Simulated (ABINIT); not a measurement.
System: W, space group Im-3m (No. 229).

Starting cell:
```
CELL_PARAMETERS angstrom
-1.58234 1.58234 1.58234
1.58234 -1.58234 1.58234
1.58234 1.58234 -1.58234
ATOMIC_POSITIONS crystal
W 0.00000 0.00000 0.00000
```

How it was computed, with ABINIT 10.8.3: plane-wave DFT, no spin polarisation; energies at scaled volumes of the given cell, shape and fractions fixed, counted from the fit's minimum, third-order Birch-Murnaghan fit. Level: PBEsol.

- k mesh: 12×12×12
- occupations: Fermi–Dirac
- smearing width: 0.05 eV
- potentials: PseudoDojo NC SR PBEsol v0.4.1 standard
- wave cutoff: 1007 eV

What does the calculation give for the energy and pressure against volume? The volume takes the values 14.90, 15.21, 15.53, 15.85, 16.16, 16.48, 16.80 Å³/atom.

A third-order Birch–Murnaghan fit gives V0 = 15.71 Å³/atom, B0 = 317 GPa and B′ = 3.8. The energy is 45.27 meV/atom at volume 14.90 Å³/atom and 67.04 meV/atom at 16.80 Å³/atom; the lowest computed point is at volume 15.85 Å³/atom (1.19 meV/atom), and no other minimum shows. The pressure falls from 18.53 GPa at volume 14.90 Å³/atom to −18.75 GPa at 16.80 Å³/atom, and changes sign near 15.71 Å³/atom.

| volume (Å³/atom) | energy (meV/atom) | pressure (GPa) |
| --- | --- | --- |
| 14.90 | 45.27 | 18.53 |
| 15.21 | 16.29 | 10.72 |
| 15.53 | 2.05 | 3.63 |
| 15.85 | 1.19 | −2.81 |
| 16.16 | 12.46 | −8.65 |
| 16.48 | 34.76 | −13.95 |
| 16.80 | 67.04 | −18.75 |

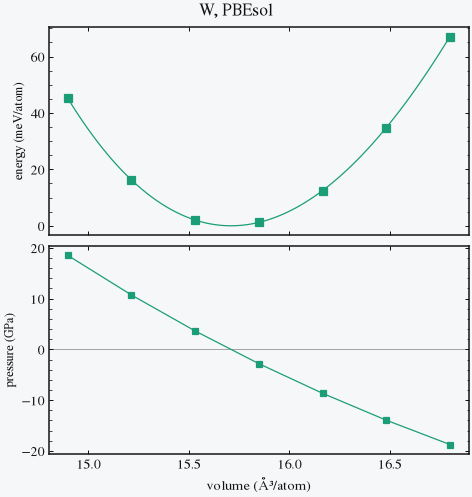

Caveats: pressures at fixed basis lie under the slope of the energies.

Run time: the PBEsol equation of state behind this took 1.9 min on one thread of Arm Neoverse V2. Launch command: `abinit run.abi > log 2>&1`. The host was shared with other jobs, which can slow a run.
